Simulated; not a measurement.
# Counting the atoms in a cell of PbS

PbS (space group Fm3̄m, No. 225), with a = 5.846 Å. Cell and atoms were relaxed with LDA.

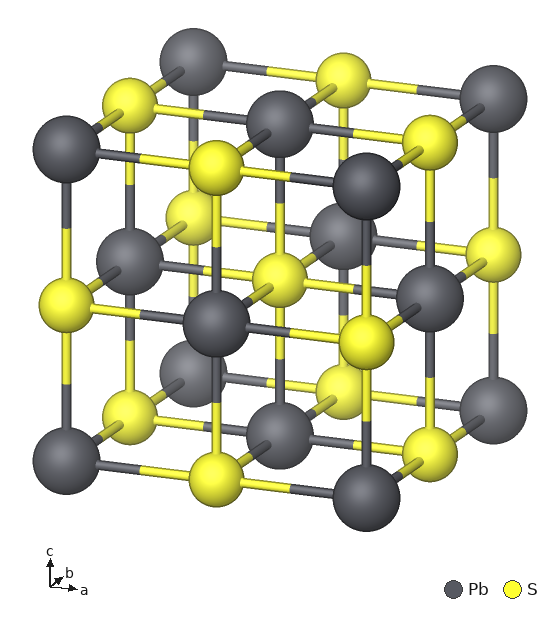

The picture shows more atoms than one cell owns: a corner is shared by eight cells, an edge by four and a face by two. That gives:

| element | place | drawn | share of each | atoms |
| --- | --- | --- | --- | --- |
| Pb | at a corner | 8 | 1/8 | 1 |
| Pb | on a face | 6 | 1/2 | 3 |
| S | on an edge | 12 | 1/4 | 3 |
| S | inside | 1 | 1 | 1 |

So the cell holds 4 Pb and 4 S, which is four formula units of PbS.

Its volume is 199.80 Å³ and the atoms in it weigh 957.04 u, so the density is 957.04 × 1.6605 / 199.80 = 7.95 g/cm³.

Measured cost: 15 s on 4 threads of Intel Xeon Platinum 8559C (Emerald Rapids), shared host (cell relaxation, LDA, PbS, 2 atoms, k-mesh 12×12×12, cutoff 420 eV).
